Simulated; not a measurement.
# Magnetic order in a calculation of MnNiSi

MnNiSi in the orthorhombic space group Pnma. Collinear spins, PBEsol. Red arrows stand for moments up, blue ones for moments down; the arrows' direction in space is only a way to draw them. Other atoms are drawn small. Thin lines mark a cell that repeats in the calculation.

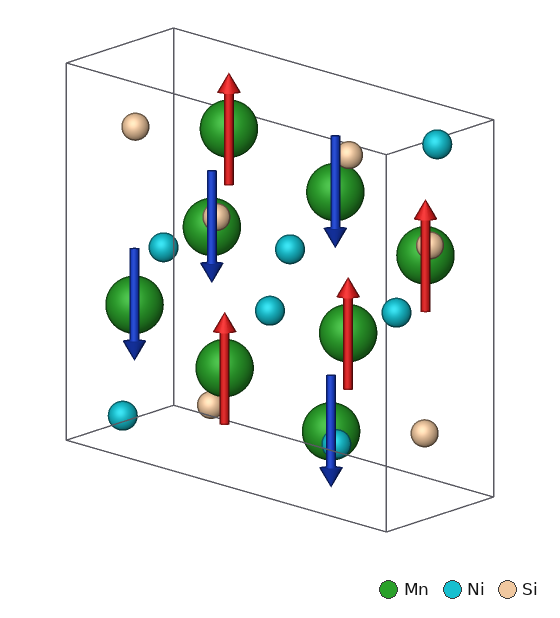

The Mn atoms carry 2.50 to 2.57 μB each, as the program attributes them to the atoms. Counted once each, as many moments point up as down, so the order is antiferromagnetic. Seen from any one Mn atom, of the 2 Mn at 2.96 Å, 1 is parallel and 1 antiparallel; of the 2 Mn at 3.15 Å, 1 is parallel and 1 antiparallel; both Mn at 3.54 Å are antiparallel. Whether this order is the lowest in energy takes runs of other orders to tell.

Cost of the run (SCF, PBEsol, spin-polarised, MnSiNi, 24 atoms, k-mesh 7×10×6, cutoff 420 eV): 6.9 min of wall time on 8 threads of Arm Neoverse N1, shared host.
